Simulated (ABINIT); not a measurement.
**A GW run on Selenium (P3_121, 3 atoms a cell) in ABINIT, with inputs changed**

What do changed inputs do to GW on Selenium (P3_121, 3 atoms a cell)?

Main program and level: ABINIT 10.8.3; PBE and many-body steps on it, plane waves.

### 1. Starting point

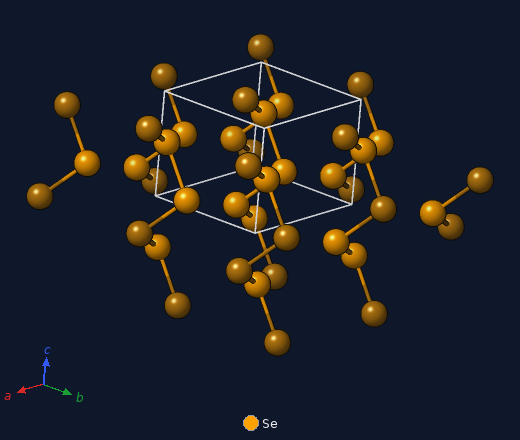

The starting structure, seen from a free direction (selenium orange). 2×2×1 cells are drawn. Some periodic images of atoms are drawn too.

The cell and positions come from the Crystallography Open Database and are kept as given unless a step says otherwise.

### 2. Screening, 3×3×2 mesh, 86 bands, screening to 108.8 eV

This step: ABINIT 10.8.3; RPA screening on PBE, plane waves, norm-conserving pseudopotentials.

The RPA dielectric matrix is built and inverted for each q.

run.abi

```
acell 3*1.0 Angstrom
rprim 
  4.366199999998 0.000000000000 0.000000000000
  -2.183099999999 3.781240118002 0.000000000000
  0.000000000000 0.000000000000 4.953600000000
ntypat 1
znucl 34
natom 3
typat 1 1 1
xred 
  0.225400000000 0.000000000000 0.333333333333
  0.000000000000 0.225400000000 0.666666666667
  0.774600000000 0.774600000000 -0.000000000000
pp_dirpath "pseudos"
pseudos "Se.upf"
ecut 48
ngkpt 3 3 2
nshiftk 1
shiftk 0 0 0
kptopt 1
chksymbreak 0
istwfk *1
occopt 1
irdwfk 1
optdriver 3
nband 86
ecuteps 4
inclvkb 2
awtr 1
symchi 1
indata_prefix "in"
outdata_prefix "out"
tmpdata_prefix "tmp"
```

Run with:

```sh
$ OMP_NUM_THREADS=1 mpirun -n 8 abinit run.abi > log
```

The program printed:

```text
.Version 10.8.3 of ABINIT. v10.8.2 released Aug 2026.

 Symmetries : space group P3_1 2 1 (#152); Bravais hP (primitive hexag.)
[... echo of the input left out ...]
== DATASET  1 ==================================================================
-   mpi_nproc: 8, omp_nthreads: 1 (-1 if OMP is not activated)

--- !DatasetInfo
iteration_state: {dtset: 1, }
dimensions: {natom: 3, nkpt: 6, mband: 86, nsppol: 1, nspinor: 1, nspden: 1, mpw: 8799, }
cutoff_energies: {ecut:  48.0, pawecutdg:  -1.0, }
electrons: {nelect:   7.20000000E+01, charge:   0.00000000E+00, occopt:   1.00000000E+00, tsmear:   1.00000000E-02, }

 SCREENING: Calculation of the susceptibility and dielectric matrices

 Based on a program developped by R.W. Godby, V. Olevano, G. Onida, and L. Reining.
 Incorporated in ABINIT by V. Olevano, G.-M. Rignanese, and M. Torrent.
.Using double precision arithmetic ; gwpc =  8

[... cell and pseudopotentials left out ...]
--------------------------------------------------------------------------------

 ==== K-mesh for the wavefunctions ====
 Number of points in the irreducible wedge :     6
[... list of points left out ...]
 Together with  6 symmetry operations and time-reversal symmetry
 yields    18 points in the full Brillouin Zone.

 ==== Q-mesh for the screening function ====
 Number of points in the irreducible wedge :     6
[... list of points left out ...]
 Together with  6 symmetry operations and time-reversal symmetry
 yields    18 points in the full Brillouin Zone.

 setmesh: FFT mesh size selected  =    36x   36x   45
          total number of points  =        58320

 vcoul_init : cutoff-mode = AUXILIARY_FUNCTION
 q-points for optical limit:   1
     1)      0.000010    0.000020    0.000030

- screening: taking advantage of time-reversal symmetry
- Maximum band index for partially occupied states nbvw = 36
- Remaining bands to be divided among processors   nbcw = 50
- Number of bands treated by each node ~6

 Number of electrons calculated from density =   72.0000; Expected =   72.0000
 average of density, n =  0.130460
 r_s =    1.2231
 omega_plasma =   34.8413 [eV]

 calculating chi0 at frequencies [eV] :
  1    0.000000E+00    0.000000E+00
  2    0.000000E+00    3.484128E+01

--------------------------------------------------------------------------------
  q-point number  1        q = ( 0.000000, 0.000000, 0.000000) [r.l.u.]
--------------------------------------------------------------------------------
[... chi0 elements left out ...]
 For q-point:  0.000010 0.000020 0.000030
  dielectric constant =  15.6848
  dielectric constant without local fields =  17.8641

  Average fulfillment of the sum rule on Im[epsilon] for q-point    1 :     21.85  [%]
[... wings left out ...]
  q-point number  2        q = ( 0.333333, 0.000000, 0.000000) [r.l.u.]
--------------------------------------------------------------------------------
[... chi0 elements left out ...]
  Average fulfillment of the sum rule on Im[epsilon] for q-point    2 :     25.08  [%]

 [... 4 further q-points ...]
```

Wall time 19 s (8 MPI ranks of Arm Neoverse V2, shared host); peak memory 2.9 GiB.

This step gave:

```yaml
eps_infinity_with_local_fields_on_this_mesh_along_the_program_s_q_direction: 15.68
the_same_without_local_fields: 17.86
plasma_frequency: 34.84 eV
plane_waves_in_the_screening_matrix: 225
```

Local fields lower ε∞ by 12 %. On a Γ-centred mesh this coarse the value itself is usually too large, while a short band sum pulls it down.

### 3. Base

The self-energy is evaluated for the states that the input lists, and the levels follow from it, in one-shot runs by the linearised quasiparticle equation.

This step: G0W0 on PBE, plane waves, norm-conserving pseudopotentials.

run.abi, as its differences from that of step 2:

```diff
@@ -24,8 +24,17 @@
 irdwfk 1
-optdriver 3
+optdriver 4
 nband 86
+gwcalctyp 0
+ecutsigx 48
+symsigma 1
+nkptgw 2
+kptgw 
+  0.3333333333 0.3333333333 0.5000000000
+  0.0000000000 0.0000000000 0.0000000000
+bdgw 
+  35 39
+  34 38
 ecuteps 4
-inclvkb 2
-awtr 1
-symchi 1
+irdscr 1
+ppmodel 1
 indata_prefix "in"
```

The program printed:

```text
.Version 10.8.3 of ABINIT. v10.8.2 released Aug 2026.

 Symmetries : space group P3_1 2 1 (#152); Bravais hP (primitive hexag.)
[... echo of the input left out ...]
== DATASET  1 ==================================================================
-   mpi_nproc: 8, omp_nthreads: 1 (-1 if OMP is not activated)

--- !DatasetInfo
iteration_state: {dtset: 1, }
dimensions: {natom: 3, nkpt: 6, mband: 86, nsppol: 1, nspinor: 1, nspden: 1, mpw: 8799, }
cutoff_energies: {ecut:  48.0, pawecutdg:  -1.0, }
electrons: {nelect:   7.20000000E+01, charge:   0.00000000E+00, occopt:   1.00000000E+00, tsmear:   1.00000000E-02, }

 SIGMA: Calculation of the GW corrections

 Based on a program developped by R.W. Godby, V. Olevano, G. Onida, and L. Reining.
 Incorporated in ABINIT by V. Olevano, G.-M. Rignanese, and M. Torrent.
.Using double precision arithmetic ; gwpc =  8

[... cell and pseudopotentials left out ...]
--------------------------------------------------------------------------------

 ==== K-mesh for the wavefunctions ====
 Number of points in the irreducible wedge :     6
[... list of points left out ...]
 Together with  6 symmetry operations and time-reversal symmetry
 yields    18 points in the full Brillouin Zone.

 ==== Q-mesh for screening function ====
 Number of points in the irreducible wedge :     6
[... list of points left out ...]
 Together with  6 symmetry operations and time-reversal symmetry
 yields    18 points in the full Brillouin Zone.

 vcoul_init : cutoff-mode = AUXILIARY_FUNCTION
 q-points for optical limit:   1
     1)      0.000010    0.000020    0.000030
 setmesh: FFT mesh size selected  =    45x   45x   60
          total number of points  =       121500

 Number of electrons calculated from density =   72.0000; Expected =   72.0000
 average of density, n =  0.130460
 r_s =    1.2231
 omega_plasma =   34.8413 [eV]

 === KS Band Gaps ===
  >>>> For spin  1
   Minimum direct gap =   1.2613 [eV], located at k-point      :   0.3333  0.3333  0.5000
   Fundamental gap    =   1.2613 [eV], Top of valence bands at :   0.3333  0.3333  0.5000
                                       Bottom of conduction at :   0.3333  0.3333  0.5000
 SIGMA fundamental parameters:
 PLASMON POLE MODEL  1
 number of plane-waves for SigmaX                 8795
 number of plane-waves for SigmaC and W            225
 number of plane-waves for wavefunctions          8795
 number of bands                                    86
 number of independent spin polarizations            1
 number of spinorial components                      1
 number of k-points in IBZ                           6
 number of q-points in IBZ                           6
 number of symmetry operations                       6
 number of k-points in BZ                           18
 number of q-points in BZ                           18
 number of frequencies for dSigma/dE                 9
 frequency step for dSigma/dE [eV]                0.25
 number of omega for Sigma on real axis              0
 max omega for Sigma on real axis  [eV]           0.00
 zcut for avoiding poles [eV]                     0.10

 EPSILON^-1 parameters (SCR file):
 dimension of the eps^-1 matrix on file            225
 dimension of the eps^-1 matrix used               225
 number of plane-waves for wavefunctions          8795
 number of bands                                    86
 number of q-points in IBZ                           6
 number of frequencies                               2
 number of real frequencies                          1
 number of imag frequencies                          1

 matrix elements of self-energy operator (all in [eV])

 Perturbative Calculation

--- !SelfEnergy_ee
iteration_state: {dtset: 1, }
kpoint     : [   0.333,    0.333,    0.500, ]
spin       : 1
KS_gap     :    1.261
QP_gap     :    1.918
Delta_QP_KS:    0.656
data: !SigmaeeData |
     Band     E0 <VxcDFT>   SigX SigC(E0)      Z dSigC/dE  Sig(E)    E-E0       E
       35   4.066 -14.648 -16.592   2.139   0.783  -0.277 -14.495   0.153   4.219
       36   4.066 -14.648 -16.592   2.139   0.783  -0.277 -14.495   0.153   4.219
       37   5.327 -14.106  -9.981  -3.097   0.788  -0.269 -13.296   0.809   6.137
       38   7.003 -14.217  -9.622  -3.393   0.784  -0.276 -13.275   0.943   7.946
       39   7.003 -14.217  -9.622  -3.393   0.784  -0.276 -13.275   0.943   7.946

--- !SelfEnergy_ee
iteration_state: {dtset: 1, }
kpoint     : [   0.000,    0.000,    0.000, ]
spin       : 1
KS_gap     :    2.305
QP_gap     :    3.133
Delta_QP_KS:    0.829
data: !SigmaeeData |
     Band     E0 <VxcDFT>   SigX SigC(E0)      Z dSigC/dE  Sig(E)    E-E0       E
       34   2.240 -13.220 -16.290   2.954   0.769  -0.300 -13.310  -0.090   2.150
       35   2.240 -13.220 -16.290   2.954   0.769  -0.300 -13.310  -0.090   2.150
       36   3.873 -14.182 -16.767   2.648   0.778  -0.286 -14.133   0.049   3.922
       37   6.177 -14.122  -9.739  -3.266   0.786  -0.273 -13.245   0.878   7.055
       38   6.177 -14.122  -9.739  -3.266   0.786  -0.273 -13.245   0.878   7.055

== END DATASET(S) ==============================================================
================================================================================

 -outvars: echo values of variables after computation  --------
           etotal      0.0000000000E+00
            nband          86
             nkpt           6
          spgroup         152
 [... the other variables as echoed above ...]

 Calculation completed.
```

It took 4.4 s on 8 MPI ranks; peak memory 1.5 GiB.

This step gave:

```yaml
g0w0_gap_on_the_points_computed: 1.918 eV
starting_gap_on_the_mesh: 1.261 eV
k_of_the_valence_top: 0.3333, 0.3333, 0.5
k_of_the_conduction_bottom: 0.3333, 0.3333, 0.5
z_at_the_valence_top: 0.783
z_at_the_conduction_bottom: 0.788
least_direct_g0w0_gap_on_the_computed_points: 1.918 eV
```

The gap on the mesh goes from 1.26 eV to 1.92 eV, a correction of +0.66 eV.

### 4. No symmetry in the self-energy

run.abi, as its differences from that of step 3:

```diff
@@ -28,3 +28,3 @@
 ecutsigx 48
-symsigma 1
+symsigma 0
 nkptgw 2
```

The program printed:

```text
.Version 10.8.3 of ABINIT. v10.8.2 released Aug 2026.

 Symmetries : space group P3_1 2 1 (#152); Bravais hP (primitive hexag.)
[... echo of the input left out ...]
== DATASET  1 ==================================================================
-   mpi_nproc: 8, omp_nthreads: 1 (-1 if OMP is not activated)

--- !DatasetInfo
iteration_state: {dtset: 1, }
dimensions: {natom: 3, nkpt: 6, mband: 86, nsppol: 1, nspinor: 1, nspden: 1, mpw: 8799, }
cutoff_energies: {ecut:  48.0, pawecutdg:  -1.0, }
electrons: {nelect:   7.20000000E+01, charge:   0.00000000E+00, occopt:   1.00000000E+00, tsmear:   1.00000000E-02, }

 SIGMA: Calculation of the GW corrections

 Based on a program developped by R.W. Godby, V. Olevano, G. Onida, and L. Reining.
 Incorporated in ABINIT by V. Olevano, G.-M. Rignanese, and M. Torrent.
.Using double precision arithmetic ; gwpc =  8

[... cell and pseudopotentials left out ...]
--------------------------------------------------------------------------------

 ==== K-mesh for the wavefunctions ====
 Number of points in the irreducible wedge :     6
[... list of points left out ...]
 Together with  6 symmetry operations and time-reversal symmetry
 yields    18 points in the full Brillouin Zone.

 ==== Q-mesh for screening function ====
 Number of points in the irreducible wedge :     6
[... list of points left out ...]
 Together with  6 symmetry operations and time-reversal symmetry
 yields    18 points in the full Brillouin Zone.

 vcoul_init : cutoff-mode = AUXILIARY_FUNCTION
 q-points for optical limit:   1
     1)      0.000010    0.000020    0.000030
 setmesh: FFT mesh size selected  =    45x   45x   60
          total number of points  =       121500

 Number of electrons calculated from density =   72.0000; Expected =   72.0000
[...]
number of omega for Sigma on real axis              0
 max omega for Sigma on real axis  [eV]           0.00
 zcut for avoiding poles [eV]                     0.10

 EPSILON^-1 parameters (SCR file):
 dimension of the eps^-1 matrix on file            225
 dimension of the eps^-1 matrix used               225
 number of plane-waves for wavefunctions          8795
 number of bands                                    86
 number of q-points in IBZ                           6
 number of frequencies                               2
 number of real frequencies                          1
 number of imag frequencies                          1

 matrix elements of self-energy operator (all in [eV])

 Perturbative Calculation

--- !SelfEnergy_ee
iteration_state: {dtset: 1, }
kpoint     : [   0.333,    0.333,    0.500, ]
spin       : 1
KS_gap     :    1.261
QP_gap     :    1.917
Delta_QP_KS:    0.656
data: !SigmaeeData |
     Band     E0 <VxcDFT>   SigX SigC(E0)      Z dSigC/dE  Sig(E)    E-E0       E
       35   4.066 -14.648 -16.592   2.139   0.783  -0.277 -14.496   0.153   4.219
       36   4.066 -14.648 -16.592   2.139   0.783  -0.277 -14.495   0.153   4.219
       37   5.327 -14.106  -9.981  -3.097   0.788  -0.269 -13.296   0.809   6.137
[...]
--- !SelfEnergy_ee
iteration_state: {dtset: 1, }
kpoint     : [   0.000,    0.000,    0.000, ]
spin       : 1
KS_gap     :    2.305
QP_gap     :    3.133
Delta_QP_KS:    0.828
data: !SigmaeeData |
     Band     E0 <VxcDFT>   SigX SigC(E0)      Z dSigC/dE  Sig(E)    E-E0       E
[...]
37   6.177 -14.122  -9.739  -3.267   0.786  -0.273 -13.245   0.877   7.055
       38   6.177 -14.122  -9.739  -3.266   0.786  -0.273 -13.244   0.878   7.055

== END DATASET(S) ==============================================================
================================================================================

 -outvars: echo values of variables after computation  --------
           etotal      0.0000000000E+00
            nband          86
             nkpt           6
          spgroup         152
 [... the other variables as echoed above ...]

 Calculation completed.
```

Wall time 8 s (8 MPI ranks); peak memory 1.6 GiB; 63 s of CPU time.

This step gave:

```yaml
g0w0_gap_on_the_points_computed: 1.918 eV
starting_gap_on_the_mesh: 1.261 eV
k_of_the_valence_top: 0.3333, 0.3333, 0.5
k_of_the_conduction_bottom: 0.3333, 0.3333, 0.5
z_at_the_valence_top: 0.783
z_at_the_conduction_bottom: 0.788
least_direct_g0w0_gap_on_the_computed_points: 1.918 eV
```

Against G0W0 in ABINIT (3×3×2 mesh, 86 bands, screening to 108.8 eV, Godby-Needs plasmon pole), the gap moves by +0.000 eV.

### 5. Exchange cutoff

run.abi, as its differences from that of step 4:

```diff
@@ -27,4 +27,4 @@
 gwcalctyp 0
-ecutsigx 48
-symsigma 0
+ecutsigx 14.4
+symsigma 1
 nkptgw 2
```

The program printed:

```text
.Version 10.8.3 of ABINIT. v10.8.2 released Aug 2026.

 Symmetries : space group P3_1 2 1 (#152); Bravais hP (primitive hexag.)
[... echo of the input left out ...]
== DATASET  1 ==================================================================
-   mpi_nproc: 8, omp_nthreads: 1 (-1 if OMP is not activated)

--- !DatasetInfo
iteration_state: {dtset: 1, }
dimensions: {natom: 3, nkpt: 6, mband: 86, nsppol: 1, nspinor: 1, nspden: 1, mpw: 8799, }
cutoff_energies: {ecut:  48.0, pawecutdg:  -1.0, }
electrons: {nelect:   7.20000000E+01, charge:   0.00000000E+00, occopt:   1.00000000E+00, tsmear:   1.00000000E-02, }

 SIGMA: Calculation of the GW corrections

 Based on a program developped by R.W. Godby, V. Olevano, G. Onida, and L. Reining.
 Incorporated in ABINIT by V. Olevano, G.-M. Rignanese, and M. Torrent.
.Using double precision arithmetic ; gwpc =  8

[... cell and pseudopotentials left out ...]
--------------------------------------------------------------------------------

 ==== K-mesh for the wavefunctions ====
 Number of points in the irreducible wedge :     6
[... list of points left out ...]
 Together with  6 symmetry operations and time-reversal symmetry
 yields    18 points in the full Brillouin Zone.

 ==== Q-mesh for screening function ====
 Number of points in the irreducible wedge :     6
[... list of points left out ...]
 Together with  6 symmetry operations and time-reversal symmetry
 yields    18 points in the full Brillouin Zone.

 vcoul_init : cutoff-mode = AUXILIARY_FUNCTION
 q-points for optical limit:   1
     1)      0.000010    0.000020    0.000030
 setmesh: FFT mesh size selected  =    36x   36x   45
          total number of points  =        58320

 Number of electrons calculated from density =   72.0000; Expected =   72.0000
[...]
number of omega for Sigma on real axis              0
 max omega for Sigma on real axis  [eV]           0.00
 zcut for avoiding poles [eV]                     0.10

 EPSILON^-1 parameters (SCR file):
 dimension of the eps^-1 matrix on file            225
 dimension of the eps^-1 matrix used               225
 number of plane-waves for wavefunctions          8795
 number of bands                                    86
 number of q-points in IBZ                           6
 number of frequencies                               2
 number of real frequencies                          1
 number of imag frequencies                          1

 matrix elements of self-energy operator (all in [eV])

 Perturbative Calculation

--- !SelfEnergy_ee
iteration_state: {dtset: 1, }
kpoint     : [   0.333,    0.333,    0.500, ]
spin       : 1
KS_gap     :    1.261
QP_gap     :    1.942
Delta_QP_KS:    0.681
data: !SigmaeeData |
     Band     E0 <VxcDFT>   SigX SigC(E0)      Z dSigC/dE  Sig(E)    E-E0       E
       35   4.066 -14.648 -15.888   2.139   0.783  -0.277 -13.944   0.704   4.770
       36   4.066 -14.648 -15.888   2.139   0.783  -0.277 -13.944   0.704   4.770
       37   5.327 -14.106  -9.251  -3.097   0.788  -0.269 -12.721   1.385   6.712
[...]
--- !SelfEnergy_ee
iteration_state: {dtset: 1, }
kpoint     : [   0.000,    0.000,    0.000, ]
spin       : 1
KS_gap     :    2.305
QP_gap     :    3.205
Delta_QP_KS:    0.900
data: !SigmaeeData |
     Band     E0 <VxcDFT>   SigX SigC(E0)      Z dSigC/dE  Sig(E)    E-E0       E
[...]
37   6.177 -14.122  -9.019  -3.266   0.786  -0.273 -12.679   1.444   7.621
       38   6.177 -14.122  -9.019  -3.266   0.786  -0.273 -12.679   1.444   7.621

== END DATASET(S) ==============================================================
================================================================================

 -outvars: echo values of variables after computation  --------
           etotal      0.0000000000E+00
            nband          86
             nkpt           6
          spgroup         152
 [... the other variables as echoed above ...]

 Calculation completed.
```

It took 4 s on 8 MPI ranks; peak memory 1.5 GiB.

This step gave:

* G0W0 gap on the points computed: 1.942 eV
* starting gap on the mesh: 1.261 eV
* k of the valence top: 0.3333, 0.3333, 0.5
* k of the conduction bottom: 0.3333, 0.3333, 0.5
* Z at the valence top: 0.783
* Z at the conduction bottom: 0.788
* least direct G0W0 gap on the computed points: 1.942 eV

(Part 1 of 2 ends here.)

[Paths, hosts, dates, memory and timing lines, banners, echoed tables and standing remarks are left out of the program output.]

[Logs are printed without paths, hosts, clocks, repeated set-up lines and the standing remarks that a program may print on its own settings, such as how far it seeks lower states.]

[Runs of the session that timed out or met a known fault of the program may be left out.]

[Hosts, paths, dates, database ids (printed as entryN), source tags and the programs' standing remarks are cut or masked in the printed files.]

[G0W0 gaps are taken among the corrected bands and points alone; a level outside them can change the order at an edge.]

[Where the unnamed code stands beside ABINIT at settings called matched, ABINIT's density can come from a denser mesh and the files from another edition; pairs whose starting gaps differed by over 0.03 eV were left out, so agreement reads better than it is.]
